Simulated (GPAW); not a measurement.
# Near-edge structure at the Cl K edge of RbCl (Pm-3m), part 2 of 3

How does the Cl K edge of RbCl (Pm-3m) move when the bonds are compressed or stretched?

GPAW 26.7.0; X-ray absorption from dipole matrix elements to empty bands, plane-wave PAW LDA.

So far. Step 2 (Ground state of the crystal): The mesh shows a gap of 5.34 eV, so the hole is first treated in a charged cell, without the excited electron.

**4. Spectrum with FCH, Cl atom 2**

The holes are 6.5 Å apart. In GPAW the data set carries the hole's charge, so charge=0 means a charged cell and charge=-1 a neutral one. The excited electron is left out and a uniform background balances the charge. After the field has converged, empty bands are computed with the density fixed and the dipole matrix elements are summed.

The absorber has 8 Rb at 3.24 Å (cubic, site symmetry m-3m).

Input file xas.py:

```python
import numpy as np
from ase import Atoms
from ase.parallel import parprint, paropen
from gpaw import GPAW, PW, FermiDirac, Mixer, MixerDif, setup_paths
from gpaw.test import gen
setup_paths.insert(0, '.')
gen('Cl', name='fch1s', xcname='LDA', corehole=(1, 0, 1), write_xml=True)
from gpaw.mpi import world
world.barrier()

atoms = Atoms('Rb4Cl4',
    cell=[[3.74, 3.74, 3.74],
     [-3.74, 3.74, -3.74],
     [-3.74, -3.74, 3.74]],
    scaled_positions=[[0, 0, 0],
     [0, 0.5, 0.5],
     [0.5, 0, 0.5],
     [0.5, 0.5, 0],
     [0.5, 0, 0],
     [0.5, 0.5, 0.5],
     [0, 0, 0.5],
     [0, 0.5, 0]],
    pbc=True)
atoms.calc = calc = GPAW(legacy_gpaw=True, mode=PW(430), xc='LDA', setups={4: 'fch1s'},
    kpts={'size': (4, 4, 4), 'gamma': True}, occupations=FermiDirac(0.02),
    charge=0, mixer=Mixer(0.1, 5, 50), maxiter=150,
    convergence={'density': 0.0001}, txt='scf.txt')
energy = atoms.get_potential_energy() + calc.get_reference_energy()
ef = calc.get_fermi_level()
out = dict(energy=energy, fermi=ef, forces=atoms.get_forces().tolist())
parprint(f'all-electron energy {energy:.4f} eV, Fermi level {ef:.4f} eV')
ev = np.array([[calc.get_eigenvalues(k, s) for k in range(len(calc.get_ibz_k_points()))] for s in range(calc.get_number_of_spins())])
out['homo'], out['lumo'], out['counts'] = ev[ev < ef].max(), ev[ev > ef].min(), sorted(set((ev < ef).sum((0, 2)).tolist()))
out['filled'] = (ev[:, 0] < ef).sum(1).tolist()

from ase.units import Ha
from gpaw.xas import dipole_matrix_elements
nb = int(calc.get_number_of_electrons() / 2) + 127
top, nb = nb, nb + 8 + nb // 12
nscf = calc.fixed_density(kpts={'size': (4, 4, 4), 'gamma': True}, nbands=nb,
    convergence={'bands': top, 'eigenstates': 1e-5}, maxiter=60, txt='nscf.txt')
cell = atoms.cell.array
ops = [cell.T @ U.T @ np.linalg.inv(cell.T) for U in nscf.wfs.kd.symmetry.op_scc]
filled = [32]  # bands filled in the ground state, by spin
E = np.arange(-6, 34, 0.1)
fwhm = np.interp(E, [4, 25], [0.9, 3.5])
Y, X, zero, highest = 0, 0, 1e9, 1e9
for spin in range(nscf.get_number_of_spins()):
    wfs = nscf.wfs
    A = dipole_matrix_elements(wfs.setups[4])
    eps = np.zeros((wfs.kd.nibzkpts, nb))
    d = np.zeros((3, A.shape[1], wfs.kd.nibzkpts, nb), complex)
    for kpt in wfs.kpt_u:
        if kpt.s == spin and 4 in kpt.P_ani:
            eps[kpt.k] = kpt.eps_n * Ha
            d[:, :, kpt.k] = (kpt.weight * wfs.nspins / 2) ** 0.5 * np.inner(A, kpt.P_ani[4])
    world.sum(eps)
    world.sum(d)
    T = np.einsum('amkn,bmkn->abkn', d, d.conj()).real
    T = sum(np.einsum('ai,ijkn,bj->abkn', R, T, R) for R in ops) / len(ops)
    empty = np.ones_like(eps, bool) & (np.arange(nb) >= filled[spin])
    zero, highest = min(zero, eps[empty].min()), min(highest, eps[:, top - 1].min())
    lines = [(eps, T, empty)] if spin == 0 else lines + [(eps, T, empty)]
for eps, T, empty in lines:
    f = np.einsum('aakn->akn', T).reshape(3, -1)
    x = eps.ravel() - zero
    w = np.interp(x, E, fwhm) / 2.35482
    g = np.exp(-0.5 * ((E[:, None] - x) / w) ** 2) / (w * (2 * np.pi) ** 0.5)
    Y = Y + (f * empty.ravel()) @ g.T
    X = X + (f * ~empty.ravel()) @ g.T
out.update(E=E.round(2).tolist(), xas=Y.tolist(), xes=X.tolist(), zero=zero, valid=highest - zero, nk=len(eps), nb=nb)
for i in range(0, len(E), 10):
    parprint(f'{E[i]:7.2f}', *(f'{v:10.3e}' for v in Y[:, i]))
import json
with paropen('out.json', 'w') as f:
    json.dump(out, f)
```

The run is started by

```sh
> OMP_NUM_THREADS=1 mpirun -n 2 gpaw python xas.py
```

Numbers of over 12 decimals in the logs are rounded to 6 here.

What it wrote:

```text
Input parameters:
  convergence: {density: 0.0001}
  kpts: {gamma: True,
         size: (4, 4, 4)}
  maxiter: 150
  mixer: {backend: pulay,
          beta: 0.1,
          method: separate,
          nmaxold: 5,
          weight: 50}
  mode: {ecut: 430.0,
         name: pw}
  occupations: {fixmagmom: False,
                name: fermi-dirac,
                width: 0.02}
  setups: {4: fch1s}

Initialize ...

[... PAW data sets ...]

Reference energy: -371267.476403  # eV

Spin-paired calculation

[... convergence settings ...]
Symmetries present (total): 12
  [... symmetry matrices ...]

64 k-points: 4 x 4 x 4 Monkhorst-Pack grid + [1/8,1/8,1/8]
13 k-points in the irreducible part of the Brillouin zone
       k-points in crystal coordinates                weights
   0:     0.00000000    0.00000000    0.00000000          1/64
   1:     0.00000000    0.25000000    0.00000000          6/64
   2:     0.00000000    0.50000000    0.25000000          6/64
   3:     0.00000000    0.50000000    0.50000000          3/64
   4:     0.25000000    0.00000000    0.00000000          6/64
   5:     0.25000000    0.25000000   -0.25000000          6/64
   6:     0.25000000    0.25000000    0.25000000          2/64
   7:     0.25000000    0.50000000    0.25000000         12/64
   8:     0.25000000    0.50000000    0.50000000          6/64
   9:     0.50000000    0.25000000    0.25000000          6/64
          ...
  12:     0.50000000    0.50000000    0.50000000          1/64

Wave functions: Plane wave expansion
  Cutoff energy: 430.000 eV
  Number of coefficients (min, max): 4189, 4252
  Pulay-stress correction: 0.000000 eV/Ang^3 (de/decut=0.000000)
  Using FFTW library
  Wavefunction extrapolation:
    Improved wavefunction reuse through dual PAW basis

Occupation numbers: Fermi-Dirac:
  width: 0.0200  # eV

Eigensolver
   Davidson(niter=2)

Densities:
  Coarse grid: 32*32*32 grid
  Fine grid: 64*64*64 grid
  Total Charge: 1.000000

Density mixing:
  Method: separate
  Backend: pulay
  Linear mixing parameter: 0.1
  old densities: 5
  Width of damping distribution: 1.1
  Damping of long wavelength oscillations: 50

[... Hamiltonian set-up ...]
Number of atoms: 8
Number of atomic orbitals: 36
Number of bands in calculation: 36
Number of valence electrons: 64
Bands to converge: occupied

... initialized

Initializing position-dependent things.

Density initialized from atomic densities
Creating initial wave functions:
  36 bands from LCAO basis set

                  Rb
              Cl        Cl
                    Rb

            Cl
        Rb        Rb
              Cl

Atomic positions and initial magnetic moments

Positions:
   0 Rb     0.000000    0.000000    0.000000    ( 0.0000,  0.0000,  0.0000)
   1 Rb    -3.740000    0.000000    0.000000    ( 0.0000,  0.0000,  0.0000)
   2 Rb     0.000000    0.000000    3.740000    ( 0.0000,  0.0000,  0.0000)
   3 Rb     0.000000    3.740000    0.000000    ( 0.0000,  0.0000,  0.0000)
   4 Cl     1.870000    1.870000    1.870000    ( 0.0000,  0.0000,  0.0000)
   5 Cl    -1.870000    1.870000    1.870000    ( 0.0000,  0.0000,  0.0000)
   6 Cl    -1.870000   -1.870000    1.870000    ( 0.0000,  0.0000,  0.0000)
   7 Cl    -1.870000    1.870000   -1.870000    ( 0.0000,  0.0000,  0.0000)

Unit cell:
           periodic     x           y           z      points  spacing
  1. axis:    yes    3.740000    3.740000    3.740000    32     0.1653
  2. axis:    yes   -3.740000    3.740000   -3.740000    32     0.1653
  3. axis:    yes   -3.740000   -3.740000    3.740000    32     0.1653

  Lengths:   6.477870   6.477870   6.477870
  Angles:  109.471221 109.471221 109.471221

Effective grid spacing dv^(1/3) = 0.1855

iter:   1   -47.320793
iter:   2   -46.536128   -1.92  -1.28
iter:   3   -45.101714   -1.58  -1.35
iter:   4   -44.967069   -2.32  -1.56
iter:   5   -44.940120   -2.75  -1.69
iter:   6   -44.920345   -2.96  -2.22
iter:   7   -44.916022c  -3.63  -2.48
iter:   8   -44.915269c  -4.83  -2.88
iter:   9   -44.915756c  -4.51  -3.12
iter:  10   -44.915224c  -4.85  -3.02
iter:  11   -44.915225c  -6.11  -3.89
iter:  12   -44.915224c  -7.38  -3.89
iter:  13   -44.915223c  -7.37  -4.01c
iter:  14   -44.915223c  -8.35c -4.44c

Converged after 14 iterations.

Dipole moment: (0.000000, 0.000000, 0.000000) |e|*Ang

Energy contributions relative to reference atoms: (reference = -371267.476403)

Kinetic:        +21.370326
Potential:      -34.155098
External:        +0.000000
XC:             -32.147752
Entropy (-ST):   -0.000000
Local:           +0.017300
SIC:             +0.000000
--------------------------
Free energy:    -44.915223
Extrapolated:   -44.915223

Showing only first 2 kpts
 Kpt  Band  Eigenvalues  Occupancy
  0    30      2.54668    2.00000
  0    31      2.54668    2.00000
  0    32      6.92969    0.00000
  0    33      8.09090    0.00000

  1    30      2.30689    2.00000
  1    31      2.47939    2.00000
  1    32      7.64877    0.00000
[...]
Fermi level: 4.31986

Gap: 4.383 eV
Transition (v -> c):
  (s=0, k=0, n=31, [0.00, 0.00, 0.00]) -> (s=0, k=0, n=32, [0.00, 0.00, 0.00])
No difference between direct/indirect transitions

Forces in eV/Ang:
  0 Rb    0.00000    0.00000    0.00000
  1 Rb    0.00000    0.00000    0.00000
  2 Rb    0.00000   -0.00000   -0.00000
  3 Rb   -0.00000    0.00000   -0.00000
  4 Cl   -0.00000   -0.00000   -0.00000
  5 Cl    0.00000   -0.00000   -0.00000
  6 Cl    0.00000    0.00000    0.00000
  7 Cl   -0.00000    0.00000   -0.00000
Scalar-relativistic atomic LDA calculation for Cl (Chlorine, Z=17)
Core hole in 1s state (1s occupation: 1.0)
450 radial gridpoints.
|------------------------------------------------|
|------------------------------------------------|
[... the atom generator's iteration count ...]

Energy contributions:
-------------------------
Kinetic:     +356.732518
XC:           -22.239746
Potential:   -690.338691
-------------------------
Total:       -355.845919

state      eigenvalue         ekin         rmax
-----------------------------------------------
1s^1.0 :  -107.726002   141.772241        0.059
2s^2.0 :   -10.972790    23.767707        0.349
2p^6.0 :    -8.968435    23.615349        0.282
3s^2.0 :    -1.303438     4.240034        1.185
3p^5.0 :    -0.820961     3.450540        1.257
-----------------------------------------------
(units: Bohr and Hartree)

Generating PAW setup
Kinetic energy of the core from tauc = 331.998599
Cutoffs:
rc(s)=1.500
rc(p)=1.500
rc(d)=1.500
rc(vbar)=1.350
rc(comp)=1.500
rc(nct)=1.500

Kinetic energy of the core states: 330.999752
Charge: 1.0
Core electrons: 9.0
Valence electrons: 7.0
Pseudo-core charge: 0.090694
Shape function alpha=4.444
Pseudo-electron charge 7.494753
state    eigenvalue         norm
--------------------------------
3s(2) :    -1.303438     1.198160
*s    :    -0.303438
3p(5) :    -0.820961     1.001548
*p    :     0.179039
*d    :     0.000000
--------------------------------

Diagonalizing with gridspacing h=0.050

state   all-electron     PAW
-------------------------------
3s:      -1.303438    -1.304343
3p:      -0.820961    -0.822054
*d:                   -0.151956
*f:                   -0.015229
-------------------------------
all-electron energy -371312.3916 eV, Fermi level 4.3199 eV
[...]
31.00  1.397e-06  1.397e-06  1.397e-06
  32.00  1.484e-06  1.484e-06  1.484e-06
  33.00  1.643e-06  1.643e-06  1.643e-06
```

The job ended after 2.2 min (2 MPI ranks of Arm Neoverse V1, shared host; peak memory 0.38 GiB).

The Cl K spectrum, Cl atom 2, full core hole (charged cell) (energy from the lowest empty level; intensity scaled to a mean of 1 over the first 20 eV):

```
E (eV)  intensity
  -2.0       0.00
  -0.5       0.00
   1.0       0.21
   2.5       1.50
   4.0       1.72
   5.5       1.94
   7.0       0.64
   8.5       0.46
  10.0       0.67
  11.5       0.48
  13.0       0.83
  14.5       0.92
  16.0       0.98
  17.5       1.27
  19.0       1.35
  20.5       1.02
  22.0       0.82
  23.5       0.91
  25.0       1.13
  26.5       1.13
  28.0       0.95
```

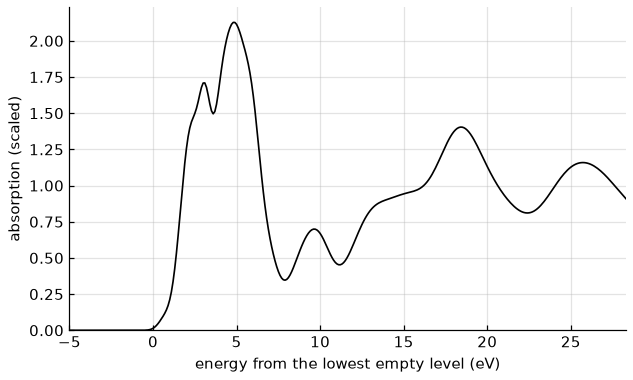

The Cl K edge, Cl atom 2, full core hole (charged cell): main maxima at 3.1, 4.8 and 18.4 eV.

Main maxima below 24 eV (height): 3.1 eV (1.71), 4.8 eV (2.13), 9.6 eV (0.70) and 18.4 eV (1.40). A K edge sees empty p states on the absorber.

The hole costs E(hole) − E(ground) = 2819.99 eV, and the lowest empty level of the hole cell on the spectrum's mesh lies at 6.93 eV, which puts the zero at 2826.92 eV. One term is added: -17.80 eV, since the hole is spin-paired here and a spin-polarised one costs that much less in the free atom (computed apart). The photon energy is then 2809.12 eV. The functional and the charged cell's background leave an error in such absolute values: in the free atom LDA prices this hole 9.7 eV below PBE (computed apart), and PBE is itself good to a few eV.

**5. Reference energy of the supercell**

The cell changes for the next run, so it gets a reference energy of its own.

The cell differs from the one that the last finished run ended in (a 6.478 → 6.346 Å, b 6.478 → 6.346 Å, c 6.478 → 6.346 Å).

Input file scf.py:

```python
import numpy as np
from ase import Atoms
from ase.parallel import parprint, paropen
from gpaw import GPAW, PW, FermiDirac, Mixer, MixerDif, setup_paths
from gpaw.test import gen
setup_paths.insert(0, '.')
gen('Cl', name='nch1s', xcname='LDA', corehole=(1, 0, 0), write_xml=True)
from gpaw.mpi import world
world.barrier()

atoms = Atoms('Rb4Cl4',
    cell=[[3.66365205, 3.66365205, 3.66365205],
     [-3.66365205, 3.66365205, -3.66365205],
     [-3.66365205, -3.66365205, 3.66365205]],
    scaled_positions=[[0, 0, 0],
     [0, 0.5, 0.5],
     [0.5, 0, 0.5],
     [0.5, 0.5, 0],
     [0.5, 0, 0],
     [0.5, 0.5, 0.5],
     [0, 0, 0.5],
     [0, 0.5, 0]],
    pbc=True)
atoms.calc = calc = GPAW(legacy_gpaw=True, mode=PW(430), xc='LDA', setups={4: 'nch1s'},
    kpts={'size': (4, 4, 4), 'gamma': True}, occupations=FermiDirac(0.02),
    charge=0, mixer=Mixer(0.1, 5, 50), maxiter=150,
    convergence={'density': 0.0001}, txt='scf.txt')
energy = atoms.get_potential_energy() + calc.get_reference_energy()
ef = calc.get_fermi_level()
out = dict(energy=energy, fermi=ef, forces=atoms.get_forces().tolist())
parprint(f'all-electron energy {energy:.4f} eV, Fermi level {ef:.4f} eV')
ev = np.array([[calc.get_eigenvalues(k, s) for k in range(len(calc.get_ibz_k_points()))] for s in range(calc.get_number_of_spins())])
out['homo'], out['lumo'], out['counts'] = ev[ev < ef].max(), ev[ev > ef].min(), sorted(set((ev < ef).sum((0, 2)).tolist()))
out['filled'] = (ev[:, 0] < ef).sum(1).tolist()
import json
with paropen('out.json', 'w') as f:
    json.dump(out, f)
```

The run is started by

```sh
> OMP_NUM_THREADS=1 mpirun -n 2 gpaw python scf.py
```

What it wrote:

```text
Input parameters:
  convergence: {density: 0.0001}
  kpts: {gamma: True,
         size: (4, 4, 4)}
  maxiter: 150
  mixer: {backend: pulay,
          beta: 0.1,
          method: separate,
          nmaxold: 5,
          weight: 50}
  mode: {ecut: 430.0,
         name: pw}
  occupations: {fixmagmom: False,
                name: fermi-dirac,
                width: 0.02}
  setups: {4: nch1s}

Initialize ...

[...]
3s(2) :    -0.760282     1.143215
*s    :     0.239718
3p(5) :    -0.319739     1.008389
*p    :     0.680261
*d    :     0.000000
--------------------------------

Diagonalizing with gridspacing h=0.050

state   all-electron     PAW
-------------------------------
3s:      -0.760282    -0.760987
3p:      -0.319739    -0.320416
*d:                    0.046341
*f:                    0.076040
-------------------------------
all-electron energy -374132.2067 eV, Fermi level 4.9963 eV
[key lines of the parts left out:]
Converged after 11 iterations.
Dipole moment: (0.000000, 0.000000, 0.000000) |e|*Ang
Free energy:    -28.661369
Fermi level: 4.99632
```

Elapsed: 17 s, on 2 MPI ranks; peak memory 0.24 GiB.

Reference energy: -374132.207 eV with the cores included.

**6. Spectrum with FCH, Cl atom 2**

Shorter bonds are expected to push antibonding states and scattering resonances up, and longer ones down; the cell is scaled to test that.

Changed against the first core-hole run: volume scale from 1 to 0.94.

xas.py, as its differences from that of step 4:

```diff
@@ -11,5 +11,5 @@
 atoms = Atoms('Rb4Cl4',
-    cell=[[3.74, 3.74, 3.74],
-     [-3.74, 3.74, -3.74],
-     [-3.74, -3.74, 3.74]],
+    cell=[[3.66365205, 3.66365205, 3.66365205],
+     [-3.66365205, 3.66365205, -3.66365205],
+     [-3.66365205, -3.66365205, 3.66365205]],
     scaled_positions=[[0, 0, 0],
@@ -37,5 +37,5 @@
 from gpaw.xas import dipole_matrix_elements
-nb = int(calc.get_number_of_electrons() / 2) + 127
+nb = int(calc.get_number_of_electrons() / 2) + 120
 top, nb = nb, nb + 8 + nb // 12
-nscf = calc.fixed_density(kpts={'size': (4, 4, 4), 'gamma': True}, nbands=nb,
+nscf = calc.fixed_density(kpts={'size': (5, 5, 5), 'gamma': True}, nbands=nb,
     convergence={'bands': top, 'eigenstates': 1e-5}, maxiter=60, txt='nscf.txt')
```

The run is started by

```sh
> OMP_NUM_THREADS=1 mpirun -n 2 gpaw python xas.py
```

What it wrote:

```text
Input parameters:
  convergence: {density: 0.0001}
  kpts: {gamma: True,
         size: (4, 4, 4)}
  maxiter: 150
  mixer: {backend: pulay,
          beta: 0.1,
          method: separate,
          nmaxold: 5,
          weight: 50}
  mode: {ecut: 430.0,
         name: pw}
  occupations: {fixmagmom: False,
                name: fermi-dirac,
                width: 0.02}
  setups: {4: fch1s}

Initialize ...

[...]
*p    :     0.179039
*d    :     0.000000
--------------------------------

Diagonalizing with gridspacing h=0.050

state   all-electron     PAW
-------------------------------
3s:      -1.303438    -1.304343
3p:      -0.820961    -0.822054
*d:                   -0.151956
*f:                   -0.015229
-------------------------------
all-electron energy -371312.7177 eV, Fermi level 5.0071 eV
[...]
32.00  1.320e-06  1.320e-06  1.320e-06
  33.00  1.381e-06  1.381e-06  1.381e-06
[key lines of the parts left out:]
Converged after 13 iterations.
Dipole moment: (0.000000, 0.000000, 0.000000) |e|*Ang
Free energy:    -45.241254
Fermi level: 5.00710
```

Wall time 2.7 min (2 MPI ranks); peak memory 0.41 GiB.

```
E (eV)  first run  this run
  -2.0       0.00      0.00
  -1.0       0.00      0.00
   0.0       0.01      0.02
   1.0       0.21      0.30
   2.0       1.26      1.26
   3.0       1.71      1.66
   4.0       1.72      1.92
   5.0       2.11      1.93
   6.0       1.62      1.54
   7.0       0.64      0.89
   8.0       0.35      0.46
   9.0       0.61      0.48
  10.0       0.67      0.67
  11.0       0.46      0.58
  12.0       0.60      0.58
  13.0       0.83      0.77
  14.0       0.90      0.91
  15.0       0.94      0.94
  16.0       0.98      0.95
  17.0       1.15      0.99
  18.0       1.37      1.19
  19.0       1.35      1.34
  20.0       1.13      1.26
  21.0       0.94      1.04
  22.0       0.82      0.85
  23.0       0.84      0.79
  24.0       0.99      0.88
  25.0       1.13      1.02
  26.0       1.15      1.13
  27.0       1.08      1.18
  28.0       0.95      1.12
```

This run also has another mesh (5×5×5 against 4×4×4), so the 11 % r.m.s. difference can't be laid on the changed setting alone. The highest intensity below 16 eV goes from 4.8 eV (2.13) to 5.3 eV (2.08).

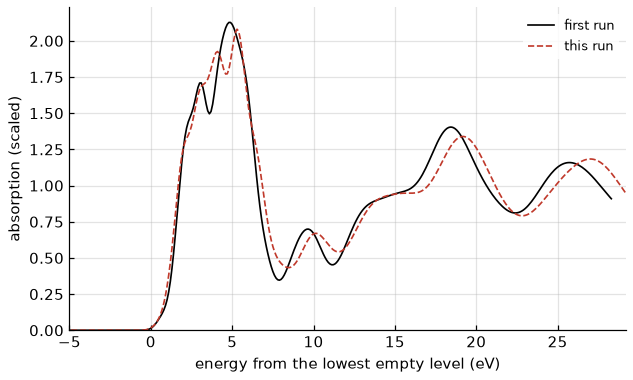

The effect of the change (volume scale from 1 to 0.94).

The photon energy of the zero moves by +0.30 eV.

**7. Supercell without a hole, the energy reference**

The cell changes for the next run, so it gets a reference energy of its own.

The cell differs from the one that the last finished run ended in (a 6.346 → 6.412 Å, b 6.346 → 6.412 Å, c 6.346 → 6.412 Å).

scf.py, as its differences from that of step 5:

```diff
@@ -11,5 +11,5 @@
 atoms = Atoms('Rb4Cl4',
-    cell=[[3.66365205, 3.66365205, 3.66365205],
-     [-3.66365205, 3.66365205, -3.66365205],
-     [-3.66365205, -3.66365205, 3.66365205]],
+    cell=[[3.70221964, 3.70221964, 3.70221964],
+     [-3.70221964, 3.70221964, -3.70221964],
+     [-3.70221964, -3.70221964, 3.70221964]],
     scaled_positions=[[0, 0, 0],
```

The run is started by

```sh
> OMP_NUM_THREADS=1 mpirun -n 2 gpaw python scf.py
```

What it wrote:

```text
Input parameters:
  convergence: {density: 0.0001}
  kpts: {gamma: True,
         size: (4, 4, 4)}
  maxiter: 150
  mixer: {backend: pulay,
          beta: 0.1,
          method: separate,
          nmaxold: 5,
          weight: 50}
  mode: {ecut: 430.0,
         name: pw}
  occupations: {fixmagmom: False,
                name: fermi-dirac,
                width: 0.02}
  setups: {4: nch1s}

Initialize ...

[...]
3s(2) :    -0.760282     1.143215
*s    :     0.239718
3p(5) :    -0.319739     1.008389
*p    :     0.680261
*d    :     0.000000
--------------------------------

Diagonalizing with gridspacing h=0.050

state   all-electron     PAW
-------------------------------
3s:      -0.760282    -0.760987
3p:      -0.319739    -0.320416
*d:                    0.046341
*f:                    0.076040
-------------------------------
all-electron energy -374132.3196 eV, Fermi level 4.6111 eV
[key lines of the parts left out:]
Converged after 11 iterations.
Dipole moment: (0.000000, 0.000000, 0.000000) |e|*Ang
Free energy:    -28.774254
Fermi level: 4.61111
```

Run time: 18 s. Hardware: 2 MPI ranks; peak memory 0.24 GiB; 36 s of CPU time.

Reference energy: -374132.320 eV with the cores included.

(Part 2 of 3 ends here.)

[Banner, clock and machine lines of the logs are left out without a mark of their own.]

[Logs are printed without paths, hosts, clocks, repeated set-up lines and the standing remarks that a program may print on its own settings, such as how far it seeks lower states.]

[Hosts, paths, dates, database ids (printed as entryN), source tags and the programs' standing remarks are cut or masked in the printed files.]

[Lists of maxima count a maximum above −3 eV only where it reaches 4 % of the highest in the window and stands out from its surroundings by 2 % of it (1.5 % where it reaches 55 %); shoulders and weaker maxima are passed over, and of the rest the first, up to two pre-edge ones and the few strongest are named.]
